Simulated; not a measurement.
# Run report: Hf16O31, geometry relaxation (part 1 of 3)

The run: geometry relaxation of Hf16O31 (defect cell, 47 atoms in the cell). Method and program: DFT PBE, scalar-relativistic, plane waves, PAW, spin-polarised.

The structure derives from a Materials Project entry.

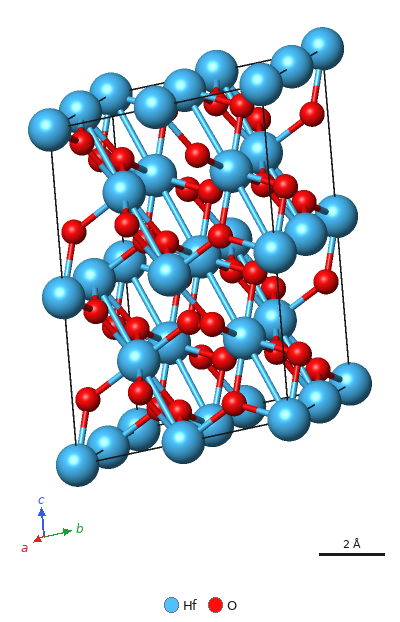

*The input geometry (ball-and-stick view of the cell of the calculation, seen slightly off an axis). An atom can appear more than once, as a periodic image.*

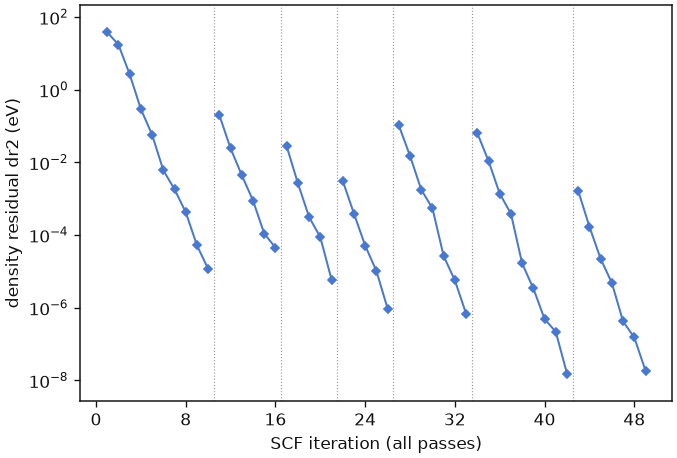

*Convergence of the self-consistent field: density residual dr2 against the SCF iteration. The dotted lines part the SCF passes of the relaxation: geometry steps, rejected trials and re-solves on a re-selected basis.*

The 7 passes take 5 to 10 iterations each, 49 in all.

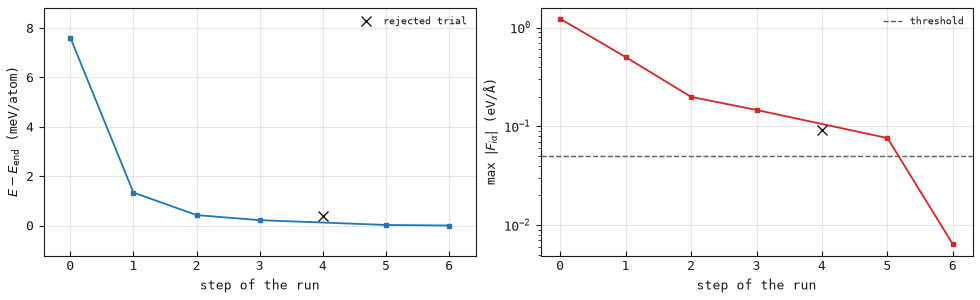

*Progress of the relaxation, step by step (the first geometry is step 0 here and step 1 in the log).*

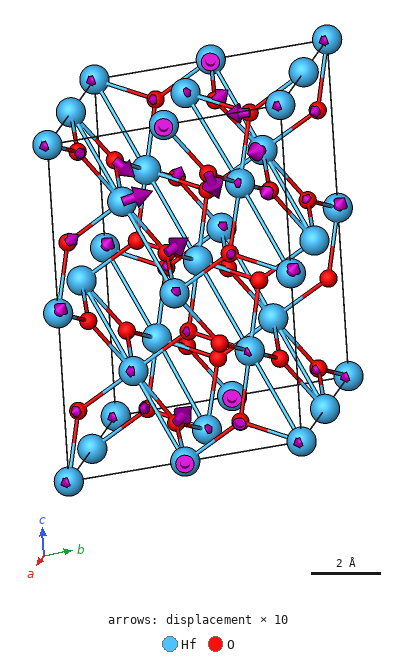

*The starting structure with the displacements as pink arrows, magnified 10 times (ball-and-stick view of the cell of the calculation, seen slightly off an axis).*

After 6 geometry steps the energy has fallen by 7.6 meV per atom. The largest force component goes from 1.2 to 0.0064 eV/Å. The line search rejected the trial step at point 4 (counted from 0) and went back. The largest move is that of Hf9, 0.096 Å. Largest moves by element: Hf 0.096 Å, O 0.093 Å. The cell stays as it was. Distances before and after: Hf3–O44 2.169 → 2.083 Å, Hf13–O32 2.009 → 2.089 Å, Hf6–O34 2.137 → 2.060 Å, Hf16–O34 2.018 → 2.075 Å. Among the angles that change: Hf6–O34–Hf11 126.1° → 131.8°, Hf3–O39–Hf15 128.1° → 131.2°, Hf6–O34–Hf16 130.4° → 127.4°. (Atoms are counted from 1 in the order of the input.)

The input and output of the run follow.

## The input
```yaml
crystal:
  lattice:
    - [-4.813533, -4.813533, 3.205415]
    - [-4.813533, 4.813533, 3.205415]
    - [-9.627066, 0.0, -6.410831]
  atoms:
    - { symbol: Hf, position: [0.0, 0.0, 0.0] }
    - { symbol: Hf, position: [0.25, 0.25, 0.75] }
    - { symbol: Hf, position: [0.4998063599, 0.4924634187, -0.0015264277], spin: 0.5 }
    - { symbol: Hf, position: [0.5, 0.5, 0.5] }
    - { symbol: Hf, position: [0.75, 0.75, 0.25] }
    - { symbol: Hf, position: [0.7521711557, 0.7540472724, 0.7483315177], spin: 0.5 }
    - { symbol: Hf, position: [0.0, 0.0, 0.5] }
    - { symbol: Hf, position: [0.25, 0.25, 0.25] }
    - { symbol: Hf, position: [0.7520861102, 0.2483071167, 0.7536654636], spin: 0.5 }
    - { symbol: Hf, position: [0.0, 0.5, 0.5] }
    - { symbol: Hf, position: [0.25, 0.75, 0.75] }
    - { symbol: Hf, position: [0.25, 0.75, 0.25] }
    - { symbol: Hf, position: [0.5, 0.0, 0.0] }
    - { symbol: Hf, position: [0.5, 0.0, 0.5] }
    - { symbol: Hf, position: [0.75, 0.25, 0.25] }
    - { symbol: Hf, position: [0.0, 0.5, 0.0] }
    - { symbol: O, position: [0.923739, 0.728783, 0.576261] }
    - { symbol: O, position: [0.173739, 0.978783, 0.826261] }
    - { symbol: O, position: [0.173739, 0.978783, 0.326261] }
    - { symbol: O, position: [0.423739, 0.228783, 0.076261] }
    - { symbol: O, position: [0.423739, 0.228783, 0.576261] }
    - { symbol: O, position: [0.673739, 0.478783, 0.326261] }
    - { symbol: O, position: [0.923739, 0.728783, 0.076261] }
    - { symbol: O, position: [0.7725733573, 0.0771493514, 0.9264665491] }
    - { symbol: O, position: [0.0203595994, 0.3279212208, 0.6742608718] }
    - { symbol: O, position: [0.271716029, 0.5660990215, 0.9240233861] }
    - { symbol: O, position: [0.271216, 0.576261, 0.423739] }
    - { symbol: O, position: [0.521216, 0.826261, 0.173739] }
    - { symbol: O, position: [0.5201231803, 0.8285668904, 0.6730554083] }
    - { symbol: O, position: [0.771216, 0.076261, 0.423739] }
    - { symbol: O, position: [0.021216, 0.326261, 0.173739] }
    - { symbol: O, position: [0.4770664531, 0.1685920462, 0.8329838682] }
    - { symbol: O, position: [0.7356966332, 0.4200071367, 0.5777911251] }
    - { symbol: O, position: [0.982693646, 0.6712986292, 0.8315966013] }
    - { symbol: O, position: [0.978784, 0.673739, 0.326261] }
    - { symbol: O, position: [0.228784, 0.923739, 0.076261] }
    - { symbol: O, position: [0.228784, 0.923739, 0.576261] }
    - { symbol: O, position: [0.478784, 0.173739, 0.326261] }
    - { symbol: O, position: [0.7358179413, 0.414914446, 0.0741773347] }
    - { symbol: O, position: [0.826261, 0.021217, 0.673739] }
    - { symbol: O, position: [0.076261, 0.271217, 0.423739] }
    - { symbol: O, position: [0.326261, 0.521217, 0.673739] }
    - { symbol: O, position: [0.326261, 0.521217, 0.173739] }
    - { symbol: O, position: [0.5771605933, 0.7761560513, 0.9217281257], spin: 0.5 }
    - { symbol: O, position: [0.576261, 0.771217, 0.423739] }
    - { symbol: O, position: [0.826261, 0.021217, 0.173739] }
    - { symbol: O, position: [0.076261, 0.271217, 0.923739] }
magnetization:
  spin_polarized: true
basis:
  ecutwfc: 420
  fft_grid_basis: typed
kpoints:
  mp_grid: { grid: [2, 2, 1] }
hamiltonian:
  xc: pbe
  pseudopotentials: { kind: paw }
scf:
  occupations: { method: gaussian, width: 0.05 }
output:
  forces: true
  stress: false
  eigenvalues: false
  bader: false
  write_density: false
  volumetric_format: npy
  populations: true
relax:
  adjacent_minimum: "off"
  max_steps: 30
  f_tol: 0.05
```

Run as:
```bash
dft run input.yaml --threads 4 --pin off --max-ram 10240MiB --backend cpu --events-out ev --progress --plain --runs-dir out
```

## The program's output
```
settings of this run that can trade accuracy for cost: output.eigenvalues: false. Do not mix this run's numbers with those of runs without the same settings; the input reference describes each key
Engine: dft, x86_64-unknown-linux-gnu
Pseudopotentials: kind: paw
Pseudopotential: Hf, paw, valence charge 26, recommended cutoff 420 eV (normal), Hf.paw
Pseudopotential: O, paw, valence charge 6, recommended cutoff 420 eV (normal), O.paw
Functional definition: PBE
  parameter kappa = 0.804
  parameter beta = 0.06672455060314922
  exchange = pbe_x(kappa = kappa, mu = beta*pi^2/3)
  correlation = pbe_c(beta = beta)
Crystal: 47 atoms, lattice volume = 594.158 Å³
Basis set: ecut = 420 eV, 11539 PW (Γ), exchange–correlation on 108×108×160 points (8 copies of the dense FFT grid, shifted against one another)
Bands: 363, of which v1, the nominal top of the filled ones, is band 301 counted from 1 (300 counted from 0)
Symmetry: 1 space group operations
Space group: P1 (ITA 1), of the structure as read, at distance tolerance 8.4e-5 Å
Magnetic group: BNS 1.1 (UNI 1), of the structure as read, at distance tolerance 8.4e-5 Å
k-points: 4
Non-local potential: Hf, projectors of the file, l = 0: 3, l = 1: 2, l = 2: 2, l = 3: 3
Non-local potential: O, projectors of the file, l = 0: 2, l = 1: 2, l = 2: 1
PAW form: soft (Blöchl's): semilocal exchange-correlation on the pseudo side does not see the compensation charge
PAW one-centre angular grid: Hf, 590 points (default); XC on 64 Gauss nodes
PAW one-centre angular grid: O, 110 points (default); XC on 64 Gauss nodes
Initial density: superposition of atomic densities (chi_scale 0.1, normalization cell, long waves kept (reshape's long-wave potential 0.40 eV rms))
Starting moments: Σ|m| = 2 μB on 4 of 47 sites
Initial wavefunctions: pseudopotential atomic-orbital guess
Functional: x = pbe(κ = 0.804, μ = 0.2195149727645171), c = pbe(β = 0.06672455060314922)
SCF iter   1: F=—  HF=-269222.171000 eV  |F-HF|=—  |Δ(HF+E_count)|=         —  Δρ=4.07e-2 (↑4.07e-2 ↓4.02e-2)  dr2=3.80e1  dr2_m=2.22e-1  M=0.000 μB ∫|m|=0.587 μB  β_m=0.30  ethr=3.10e-3  ⟨swp⟩=5.0  Hψ=8523  notcnv=0  defer=99
Mixer restart at iter 1: flushing history
preconditioner: auto → Resta (q_TF=auto, 2.734 Å⁻¹)  ε∞=4.8  [insulator: Δε(μ)=1.242 eV  Ē_g=18.713 eV  σ=0.050 eV  W_gap=1.00  n_scr=206 (ndim 8)  ℏωp=36.4 eV  f_vac=0.006  D(μ)=0.00/eV (n_scr^D=0)  ε∞_Penn≈4.8]
spin=Collinear: Resta preconditioning applied to the charge; magnetization (m = ρ↑ − ρ↓) channel mixes plain (no charge-response kernel on spin).
SCF iter   2: F=—  HF=-269215.916304 eV  |F-HF|=—  |Δ(HF+E_count)|=    6.25e0  Δρ=2.71e-2 (↑2.64e-2 ↓2.71e-2)  dr2=1.73e1  dr2_m=1.26e-1  M=0.000 μB ∫|m|=0.425 μB  β_m=0.54  ethr=3.10e-3  ⟨swp⟩=3.0  Hψ=5674  notcnv=0  defer=446
SCF iter   3: F=—  HF=-269212.989059 eV  |F-HF|=—  |Δ(HF+E_count)|=    2.93e0  Δρ=1.04e-2 (↑9.89e-3 ↓1.04e-2)  dr2=2.64e0  dr2_m=1.20e-2  M=0.000 μB ∫|m|=0.156 μB  β_m=0.55  ethr=2.87e-3  ⟨swp⟩=2.2  Hψ=3807  notcnv=0  defer=442
SCF iter   4: F=—  HF=-269212.869138 eV  |F-HF|=—  |Δ(HF+E_count)|=   1.20e-1  Δρ=3.92e-3 (↑3.92e-3 ↓3.88e-3)  dr2=2.91e-1  dr2_m=6.39e-4  M=0.000 μB ∫|m|=0.041 μB  β_m=0.74  ethr=4.39e-4  ⟨swp⟩=3.0  Hψ=5875  notcnv=0  defer=428
SCF iter   5: F=—  HF=-269212.996785 eV  |F-HF|=—  |Δ(HF+E_count)|=         —  Δρ=1.42e-3 (↑1.36e-3 ↓1.42e-3)  dr2=5.73e-2  dr2_m=7.26e-5  M=0.000 μB ∫|m|=0.015 μB  β_m=0.74  ethr=4.83e-5  ⟨swp⟩=2.0  Hψ=4813  notcnv=0  defer=428
SCF iter   6: F=—  HF=-269212.999626 eV  |F-HF|=—  |Δ(HF+E_count)|=   2.84e-3  Δρ=5.09e-4 (↑4.88e-4 ↓5.09e-4)  dr2=6.05e-3  dr2_m=5.15e-6  M=0.000 μB ∫|m|=0.004 μB  β_m=0.74  ethr=9.52e-6  ⟨swp⟩=2.0  Hψ=4766  notcnv=0  defer=428
SCF iter   7: F=—  HF=-269213.003341 eV  |F-HF|=—  |Δ(HF+E_count)|=   3.71e-3  Δρ=2.77e-4 (↑2.75e-4 ↓2.77e-4)  dr2=1.80e-3  dr2_m=8.72e-7  M=0.000 μB ∫|m|=0.002 μB  β_m=0.86  ethr=1.01e-6  ⟨swp⟩=2.0  Hψ=5312  notcnv=0  defer=428
SCF iter   8: F=—  HF=-269213.005411 eV  |F-HF|=—  |Δ(HF+E_count)|=   2.07e-3  Δρ=1.50e-4 (↑1.45e-4 ↓1.50e-4)  dr2=4.24e-4  dr2_m=7.59e-7  M=0.000 μB ∫|m|=0.001 μB  β_m=0.79  ethr=2.99e-7  ⟨swp⟩=2.0  Hψ=5312  notcnv=0  defer=428
SCF iter   9: F=—  HF=-269213.005397 eV  |F-HF|=—  |Δ(HF+E_count)|=   1.38e-5  Δρ=5.04e-5 (↑5.04e-5 ↓4.98e-5)  dr2=5.17e-5  dr2_m=1.37e-7  M=0.000 μB ∫|m|=0.000 μB  β_m=0.79  ethr=7.04e-8  ⟨swp⟩=2.0  Hψ=5304  notcnv=0  defer=428
SCF iter  10: F=-269213.005412 eV  HF=-269213.005427 eV  |F-HF|=1.49e-5  |Δ(HF+E_count)|=   2.97e-5  Δρ=2.42e-5 (↑2.42e-5 ↓2.38e-5)  dr2=1.16e-5  dr2_m=1.08e-8  M=0.000 μB ∫|m|=0.000 μB  ethr=8.59e-9  ⟨swp⟩=2.8  Hψ=9906  notcnv=0
WARN: the starting moments were not kept: the SCF closed with an absolute magnetisation of 2.3e-4 μB, where they sum to 2 μB in size (4 sites). That is at most 0.1 of that sum. Measured as dr2_m measures the in/out step, that magnetisation stands 2.8e-9 eV from none, at or under the dr2_threshold of 6.3e-5 eV: it is no larger than a step whose dr2_m would equal this threshold. The system may hold no moment; this SCF shows only that its start led to no more than that. To try another start: raise the starting moments (crystal.atoms[].spin, magnetization.per_species, magnetization.initial_magnetization, or on a non-collinear deck that types none of these the spinor_matrix: blocks that start its atoms; where the total moment is fixed, keep their sum and leave initial_magnetization as it is; typed ones take the place of any that the run laid by itself, positive ones on a crystal's lanthanoids without a Hubbard term where scf.initial_density.shell_occupations: [] is typed) or, if the notice of its spin-set hold's release reads "site moments contracting" or "site moments show no strong build", lengthen the hold (scf.mixing.spin_hold: { on: { confirm: 4 } }). Each may lead to a state that holds a moment. A second SCF, from the converged charge density, with the starting moments and any scf.initial_density.shell_occupations laid on it anew, would have followed, and was not run: the deck does not ask for one (magnetization.retry_lost_moments is false, the default). To let it run, set magnetization.retry_lost_moments: true and run the deck again, where that key's refused combinations let it; where memory then withholds it, that run's warning says so.
SCF 1 converged in 10 iterations: F = -269213.005412 eV  dr2 = 1.16e-5
  greatest PAW one-centre occupation: 0.999 electrons in one spin orbital (limit 2), on the Hf atom at site 15 (counted from 0), in its partial waves of l = 0
relax step   1: F+E_penalty+E_count = -269213.00541220 eV  Δ(F+E_penalty+E_count) = +0.000e0 eV  max|allowed force component| = 1.226e0 eV/Å  Δτ_max = 0.0000 Å  (10 SCF iters, dr2 threshold 6.25e-5 eV, accepted)
Initial density: handed on by an earlier stage of this run
Starting moments: Σ|m| = 2 μB on 4 of 47 sites; this step starts from the density that it was given
Initial wavefunctions: those handed on with the density
iter 1 solved again at ethr=3.33e-5 eV; its pass at ethr=3.10e-3 eV (dr2=2.01e-1 eV) is discarded
SCF iter   1: F=—  HF=-269213.324251 eV  |F-HF|=—  |Δ(HF+E_count)|=         —  Δρ=4.30e-3 (↑3.96e-3 ↓4.30e-3)  dr2=1.97e-1  dr2_m=1.26e-2  M=0.000 μB ∫|m|=0.029 μB  β_m=0.65  ethr=3.33e-5  ⟨swp⟩=2.0  Hψ=8161  notcnv=0  defer=428
preconditioner: auto → Resta (q_TF=auto, 2.734 Å⁻¹)  ε∞=5.1  [insulator: Δε(μ)=1.297 eV  Ē_g=17.903 eV  σ=0.050 eV  W_gap=1.00  n_scr=206 (ndim 8)  ℏωp=36.4 eV  f_vac=0.087  D(μ)=0.00/eV (n_scr^D=0)  ε∞_Penn≈5.1]
spin=Collinear: Resta preconditioning applied to the charge; magnetization (m = ρ↑ − ρ↓) channel mixes plain (no charge-response kernel on spin).
SCF iter   2: F=—  HF=-269213.299882 eV  |F-HF|=—  |Δ(HF+E_count)|=   2.44e-2  Δρ=1.58e-3 (↑1.58e-3 ↓1.54e-3)  dr2=2.41e-2  dr2_m=2.22e-3  M=0.000 μB ∫|m|=0.013 μB  β_m=0.60  ethr=3.27e-5  ⟨swp⟩=2.0  Hψ=5252  notcnv=0  defer=428
SCF iter   3: F=—  HF=-269213.300668 eV  |F-HF|=—  |Δ(HF+E_count)|=   7.87e-4  Δρ=5.44e-4 (↑5.44e-4 ↓5.00e-4)  dr2=4.39e-3  dr2_m=1.64e-4  M=0.000 μB ∫|m|=0.004 μB  β_m=0.62  ethr=4.00e-6  ⟨swp⟩=2.0  Hψ=5083  notcnv=0  defer=428
SCF iter   4: F=—  HF=-269213.300579 eV  |F-HF|=—  |Δ(HF+E_count)|=   8.93e-5  Δρ=1.82e-4 (↑1.82e-4 ↓1.69e-4)  dr2=8.82e-4  dr2_m=9.51e-6  M=0.000 μB ∫|m|=0.001 μB  β_m=0.70  ethr=7.29e-7  ⟨swp⟩=2.0  Hψ=5312  notcnv=0  defer=428
SCF iter   5: F=—  HF=-269213.300633 eV  |F-HF|=—  |Δ(HF+E_count)|=   5.41e-5  Δρ=5.68e-5 (↑5.68e-5 ↓5.67e-5)  dr2=1.09e-4  dr2_m=3.00e-8  M=0.000 μB ∫|m|=0.000 μB  β_m=0.76  ethr=1.47e-7  ⟨swp⟩=2.0  Hψ=4808  notcnv=0  defer=428
SCF iter   6: F=-269213.300605 eV  HF=-269213.300645 eV  |F-HF|=4.02e-5  |Δ(HF+E_count)|=   1.19e-5  Δρ=3.75e-5 (↑3.75e-5 ↓3.72e-5)  dr2=4.48e-5  dr2_m=3.58e-8  M=0.000 μB ∫|m|=0.000 μB  ethr=1.56e-8  ⟨swp⟩=2.5  Hψ=9547  notcnv=0
the starting moments were not kept: the SCF closed with an absolute magnetisation of 7.2e-5 μB, where they sum to 2 μB in size (4 sites). That is at most 0.1 of that sum. Measured as dr2_m measures the in/out step, that magnetisation stands 6.2e-10 eV from none, at or under the dr2_threshold of 9.4e-5 eV: it is no larger than a step whose dr2_m would equal this threshold.
SCF 2 converged in 6 iterations: F = -269213.300605 eV  dr2 = 4.48e-5
  greatest PAW one-centre occupation: 0.999 electrons in one spin orbital (limit 2), on the Hf atom at site 4 (counted from 0), in its partial waves of l = 0
relax step   2: F+E_penalty+E_count = -269213.30060495 eV  Δ(F+E_penalty+E_count) = -2.952e-1 eV  max|allowed force component| = 5.022e-1 eV/Å  Δτ_max = 0.0871 Å  (6 SCF iters, dr2 threshold 9.39e-5 eV, accepted)
```

Cost: the run behind this (47 atoms in its input) needed 2.1 min of wall time on 4 threads of Intel Xeon 6975P-C (Granite Rapids), with a peak memory of 4.1 GiB. The host was shared, and the program was a development build.
